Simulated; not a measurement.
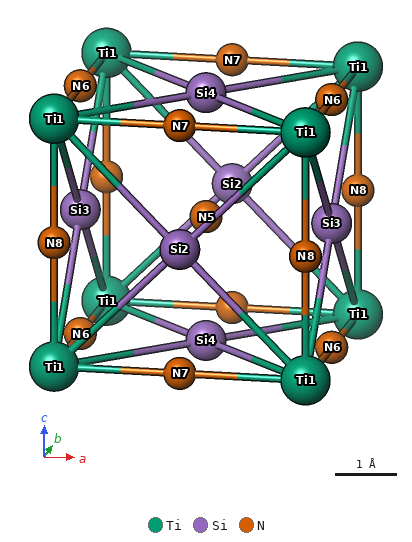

**Figure 1.** The input geometry (ball-and-stick view of the cell of the calculation, seen slightly off an axis; atoms are numbered from 1 in the order of the input).

# TiSi$_{3}$N$_{4}$: single-point calculation (part 1 of 2)

System: TiSi$_{3}$N$_{4}$ (Pm-3m, 8 atoms in the cell).
Method: DFT, PBE, plane waves, PAW, spin-polarised.

The structure was made by a generator, so it may or may not be a known phase. Figures and captions count atoms from 1; the log counts them from 0 in places.

Output
```
Warning: scf.convergence.dr2_threshold = 1e-6 eV is looser than this run's default, which is 1e-7 eV or tighter. The error in the forces grows as the threshold's square root, so leave the key out unless less accurate forces are enough
Warning: output.stress: scf.convergence.dr2_threshold = 1e-6 eV is looser than the 8e-10 eV advised for a printed stress (1e-10 eV for each atom of the cell: 8). What an SCF threshold leaves in a stress goes as its square root, and in the free energy as the threshold itself, and one threshold admits the most on a small cell: of the crystals measured, under no hybrid functional and no lock of the moments, on runs that ended without the residual-converged pass, on stresses that held no estimate of that error, the worst erred by over 100 MPa in a component at 1e-7 eV an atom and by under 5 at 1e-10. Set scf.convergence.dr2_threshold to 8e-10 eV or tighter. The threshold is an SCF's pass mark: one that does not reach it within its budget of iterations ends unconverged, or closes short of it on a stop that the run arms, and scf.convergence.dr2_threshold's page says what that costs each kind of run
Engine: dft, aarch64-unknown-linux-gnu
Pseudopotentials: kind: paw
Pseudopotential: Ti, paw, valence charge 12, recommended cutoff 420 eV (normal), Ti.paw
Pseudopotential: Si, paw, valence charge 4, recommended cutoff 420 eV (normal), Si.paw
Pseudopotential: N, paw, valence charge 5, recommended cutoff 420 eV (normal), N.paw
Functional definition: PBE
  parameter kappa = 0.804
  parameter beta = 0.06672455060314922
  exchange = pbe_x(kappa = kappa, mu = beta*pi^2/3)
  correlation = pbe_c(beta = beta)
Crystal: 8 atoms, lattice volume = 75.540 Å³
Basis set: ecut = 420 eV, 1419 PW (Γ), exchange–correlation on 60×60×60 points (8 copies of the dense FFT grid, shifted against one another)
Bands: 31, of which v1, the nominal top of the filled ones, is band 22 counted from 1 (21 counted from 0)
Symmetry: 48 space group operations
Space group: Pm-3m (ITA 221), of the structure as read, at distance tolerance 4.2e-5 Å
Magnetic group: BNS 221.92 (UNI 1594), of the structure as read, at distance tolerance 4.2e-5 Å
k-points: 56 of 1000
Non-local potential: Ti, projectors of the file, l = 0: 3, l = 1: 2, l = 2: 3, l = 3: 1
Non-local potential: Si, projectors of the file, l = 0: 2, l = 1: 2, l = 2: 2
Non-local potential: N, projectors of the file, l = 0: 2, l = 1: 2, l = 2: 1
PAW form: soft (Blöchl's): semilocal exchange-correlation on the pseudo side does not see the compensation charge
PAW one-centre angular grid: Ti, 590 points (default); XC on 64 Gauss nodes
PAW one-centre angular grid: Si, 110 points (default); XC on 64 Gauss nodes
PAW one-centre angular grid: N, 110 points (default); XC on 64 Gauss nodes
Initial density: superposition of atomic densities (chi_scale 0.1, normalization cell, long waves kept (reshape's long-wave potential 0.01 eV rms))
Starting moments: Σ|m| = 0.65 μB on 1 of 8 sites
Initial wavefunctions: pseudopotential atomic-orbital guess
Functional: x = pbe(κ = 0.804, μ = 0.2195149727645171), c = pbe(β = 0.06672455060314922)
SCF iter   1: F=—  HF=-5944.977658 eV  |F-HF|=—  |Δ(HF+E_count)|=         —  Δρ=5.11e-2 (↑4.38e-2 ↓5.11e-2)  dr2=1.15e1  dr2_m=4.41e-2  M=0.364 μB ∫|m|=0.376 μB  β_m=0.30  ethr=3.10e-3  ⟨swp⟩=6.4  Hψ=16236  notcnv=0
Mixer restart at iter 1: flushing history
preconditioner: auto → Kerker (q_TF=auto, 2.493 Å⁻¹)  [metal: Δε(μ)=0.013 eV  Ē_g=11.479 eV  σ=0.100 eV  W_gap=0.07  n_scr=18 (ndim 8)  ℏωp=25.6 eV  f_vac=0.000  D(μ)=4.16/eV (n_scr^D=32)]
spin=Collinear: Kerker preconditioning applied to the charge; magnetization (m = ρ↑ − ρ↓) channel mixes plain (no charge-response kernel on spin).
SCF iter   2: F=—  HF=-5944.194989 eV  |F-HF|=—  |Δ(HF+E_count)|=   7.83e-1  Δρ=3.46e-2 (↑2.57e-2 ↓3.46e-2)  dr2=5.11e0  dr2_m=5.54e-2  M=0.255 μB ∫|m|=0.264 μB  β_m=0.53  ethr=3.10e-3  ⟨swp⟩=2.7  Hψ=6875  notcnv=0  defer=344
SCF iter   3: F=—  HF=-5943.468007 eV  |F-HF|=—  |Δ(HF+E_count)|=   7.27e-1  Δρ=1.04e-2 (↑1.01e-2 ↓1.04e-2)  dr2=4.98e-1  dr2_m=7.49e-3  M=0.125 μB ∫|m|=0.129 μB  β_m=0.69  ethr=3.10e-3  ⟨swp⟩=3.2  Hψ=6699  notcnv=0  defer=345
SCF iter   4: F=—  HF=-5943.313847 eV  |F-HF|=—  |Δ(HF+E_count)|=   1.54e-1  Δρ=4.66e-3 (↑4.66e-3 ↓4.39e-3)  dr2=5.40e-2  dr2_m=5.17e-5  M=0.087 μB ∫|m|=0.088 μB  β_m=0.83  ethr=1.13e-3  ⟨swp⟩=3.7  Hψ=7650  notcnv=0  defer=273
SCF iter   5: F=—  HF=-5943.371581 eV  |F-HF|=—  |Δ(HF+E_count)|=   5.77e-2  Δρ=2.25e-3 (↑2.25e-3 ↓2.12e-3)  dr2=1.48e-2  dr2_m=3.49e-5  M=0.082 μB ∫|m|=0.083 μB  β_m=0.80  ethr=1.23e-4  ⟨swp⟩=2.1  Hψ=6737  notcnv=0  defer=273
SCF iter   6: F=—  HF=-5943.368911 eV  |F-HF|=—  |Δ(HF+E_count)|=   2.67e-3  Δρ=7.85e-4 (↑6.75e-4 ↓7.85e-4)  dr2=8.41e-4  dr2_m=5.41e-5  M=0.073 μB ∫|m|=0.073 μB  β_m=0.88  ethr=3.36e-5  ⟨swp⟩=2.2  Hψ=5257  notcnv=0  defer=267
SCF iter   7: F=—  HF=-5943.369277 eV  |F-HF|=—  |Δ(HF+E_count)|=   3.67e-4  Δρ=4.13e-4 (↑2.67e-4 ↓4.13e-4)  dr2=1.09e-4  dr2_m=6.40e-5  M=0.060 μB ∫|m|=0.061 μB  β_m=0.94  ethr=1.91e-6  ⟨swp⟩=2.5  Hψ=5703  notcnv=0  defer=267
SCF iter   8: F=—  HF=-5943.369304 eV  |F-HF|=—  |Δ(HF+E_count)|=   2.67e-5  Δρ=2.54e-4 (↑2.54e-4 ↓1.85e-4)  dr2=1.43e-5  dr2_m=3.20e-5  M=0.048 μB ∫|m|=0.049 μB  β_m=0.97  ethr=2.49e-7  ⟨swp⟩=2.7  Hψ=5796  notcnv=0  defer=267
SCF iter   9: F=—  HF=-5943.369319 eV  |F-HF|=—  |Δ(HF+E_count)|=   1.51e-5  Δρ=2.54e-4 (↑7.36e-5 ↓2.54e-4)  dr2=5.75e-5  dr2_m=1.54e-5  M=0.032 μB ∫|m|=0.032 μB  β_m=0.97  ethr=3.24e-8  ⟨swp⟩=2.2  Hψ=6034  notcnv=0  defer=267
SCF iter  10: F=—  HF=-5943.369332 eV  |F-HF|=—  |Δ(HF+E_count)|=   1.27e-5  Δρ=1.32e-4 (↑1.32e-4 ↓4.96e-5)  dr2=3.12e-5  dr2_m=1.78e-6  M=0.014 μB ∫|m|=0.014 μB  β_m=0.91  ethr=3.24e-8  ⟨swp⟩=2.3  Hψ=6062  notcnv=0  defer=267
SCF iter  11: F=—  HF=-5943.369332 eV  |F-HF|=—  |Δ(HF+E_count)|=   4.47e-7  Δρ=4.53e-5 (↑4.53e-5 ↓1.49e-5)  dr2=1.87e-6  dr2_m=4.61e-7  M=0.006 μB ∫|m|=0.006 μB  β_m=0.86  ethr=3.24e-8  ⟨swp⟩=2.0  Hψ=5760  notcnv=0  defer=267
SCF iter  12: F=—  HF=-5943.369333 eV  |F-HF|=—  |Δ(HF+E_count)|=   2.21e-7  Δρ=1.02e-5 (↑5.95e-6 ↓1.02e-5)  dr2=1.01e-7  dr2_m=2.63e-8  M=0.001 μB ∫|m|=0.001 μB  β_m=0.80  ethr=4.25e-9  ⟨swp⟩=2.0  Hψ=5951  notcnv=0  defer=267
SCF iter  13: F=—  HF=-5943.369333 eV  |F-HF|=—  |Δ(HF+E_count)|=   4.96e-9  Δρ=2.68e-6 (↑2.68e-6 ↓1.51e-6)  dr2=2.03e-8  dr2_m=5.12e-10  M=0.000 μB ∫|m|=0.000 μB  β_m=0.90  ethr=2.29e-10  ⟨swp⟩=2.0  Hψ=5951  notcnv=0  defer=267
SCF iter  14: F=—  HF=-5943.369333 eV  |F-HF|=—  |Δ(HF+E_count)|=   2.39e-9  Δρ=8.76e-7 (↑8.76e-7 ↓7.07e-7)  dr2=3.27e-9  dr2_m=9.45e-12  M=0.000 μB ∫|m|=0.000 μB  β_m=0.81  ethr=4.62e-11  ⟨swp⟩=1.8  Hψ=4101  notcnv=0  defer=267
SCF iter  15: F=-5943.369333 eV  HF=-5943.369333 eV  |F-HF|=3.00e-11  |Δ(HF+E_count)|=  1.27e-10  Δρ=1.18e-7 (↑1.16e-7 ↓1.18e-7)  dr2=4.55e-11  dr2_m=8.31e-14  M=-0.000 μB ∫|m|=0.000 μB  ethr=7.43e-12  ⟨swp⟩=7.8  Hψ=13831  notcnv=0
SCF 1 converged in 15 iterations: F = -5943.369333 eV  dr2 = 4.55e-11
  greatest PAW one-centre occupation: 0.999 electrons in one spin orbital (limit 2), on the Ti atom at site 0 (counted from 0), in its partial waves of l = 0
Starting moments: Σ|m| = 2 μB on 1 of 8 sites
```

Timing: the run behind this (8 atoms in its input) took 62 s (wall time) on one thread of Arm Neoverse V2, with a peak memory of 0.5 GiB. Launch command: `dft run input.yaml --threads 1 --pin off --max-ram 2560MiB --backend cpu --events-out ev --progress --plain --runs-dir out`. The host was shared, so the time is rough. The program was a development build.
